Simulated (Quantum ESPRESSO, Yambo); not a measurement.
A series of runs on PbS (Galena).

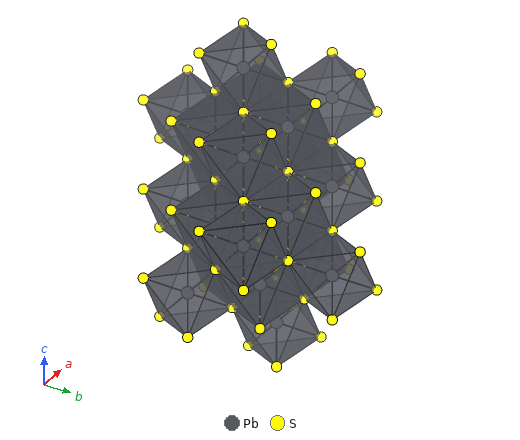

The structure (lead dark grey, sulfur yellow). 1×1×2 conventional cells are drawn. Some periodic images of atoms are drawn too.

The database entry behind the starting cell differs from later determinations by our own check (about 0.1 % short), so it need not match the best structure at ambient conditions.

The structure is cubic, space group Fm-3m (No. 225). Conventional cell: a = 5.931 Å, b = 5.931 Å, c = 5.931 Å, α = 90.00°, β = 90.00°, γ = 90.00°. Nearest to Pb lie 6 S at 2.97 Å. Nearest to S lie 6 Pb at 2.97 Å. Farther neighbours and most contacts between anions are not listed.

```xyz
2
Lattice="0.0000 2.9657 2.9657 2.9657 0.0000 2.9657 2.9657 2.9657 0.0000" Properties=species:S:1:pos:R:3 pbc="T T T"
Pb    0.0000    0.0000    0.0000
S     2.9657    2.9657    2.9657
```

The cell and positions come from the Crystallography Open Database and are kept as given unless a step says otherwise. Spin-orbit coupling is left out unless a run names it.

G0W0 on PBE (4×4×4 mesh, Godby-Needs plasmon pole) with the screening cutoff raised and the other setting held. Program: Yambo 5.3.0.

```tsv
run	1000 × cutoff^(−3/2) (eV^(−3/2))	G0W0 gap (eV)
132 bands, screening to 442.2 eV	0.1075	0.609
132 bands, screening to 353.7 eV	0.1503	0.608
132 bands, screening to 142.9 eV	0.5854	0.577
132 bands, screening to 88.4 eV	1.203	0.524
```

**Question.** Fit the values against 1000 × cutoff^(−3/2) by a straight line and predict the withheld run, 132 bands, screening to 285.7 eV (1000 × cutoff^(−3/2) = 0.2071). How good is the prediction?

Least squares: the means are x = 0.5116 and y = 0.580 eV; Σ(x − x̄)(y − ȳ) = -0.06141 and Σ(x − x̄)² = 0.7775, so the slope is -0.07899.

G0W0: 0.620 −0.0790 x eV, with an r.m.s. residual of 0.002 eV. It predicts 0.604 eV; the run gave 0.608 eV, a miss of +0.004 eV, 5 % of the range of the series. The prediction is good.

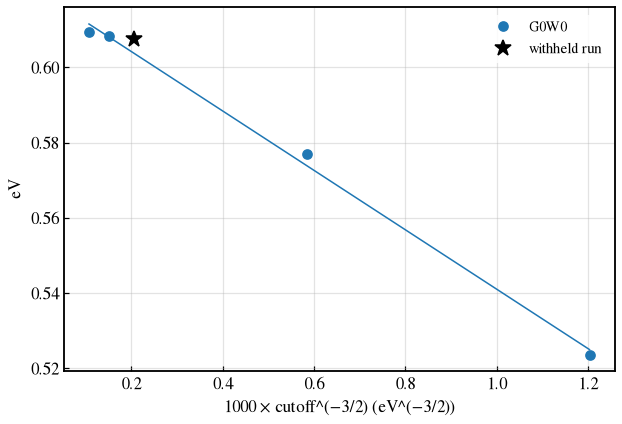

The fit and the withheld run.

An intercept here is a limit in this one setting alone. Bands and cutoff are coupled, so one setting never gives the basis limit.

Limits: not at the basis limit; model gap, bands may invert with spin-orbit coupling; no spin-orbit coupling; coarse k mesh.

Wall times in the study that this comes from, which may hold more runs than are used here (PBE, PbS, 2 atoms, cutoff 76 Ry), all on 4 MPI ranks of Arm Neoverse V1, shared host:

| program | run | k-mesh | bands | wall time |
| --- | --- | --- | --- | --- |
| Quantum ESPRESSO's pw.x | SCF | 6×6×6 | – | 7.1 s |
| Quantum ESPRESSO's pw.x | states at fixed density | 4×4×4 | 482 | 75 s |

Each time is that of one step. Some steps read the files of earlier runs, which need not all be listed here.

[Paths, hosts, dates, memory and timing lines, banners, echoed tables and standing remarks are left out of the program output.]

[Logs are printed without paths, hosts, clocks, repeated set-up lines and the standing remarks that a program may print on its own settings, such as how far it seeks lower states.]

[Runs of the session that timed out or met a known fault of the program may be left out.]

[Hosts, paths, dates, database ids (printed as entryN), source tags and the programs' standing remarks are cut or masked in the printed files.]

[This study's Quantum ESPRESSO runs used version 7.5.]
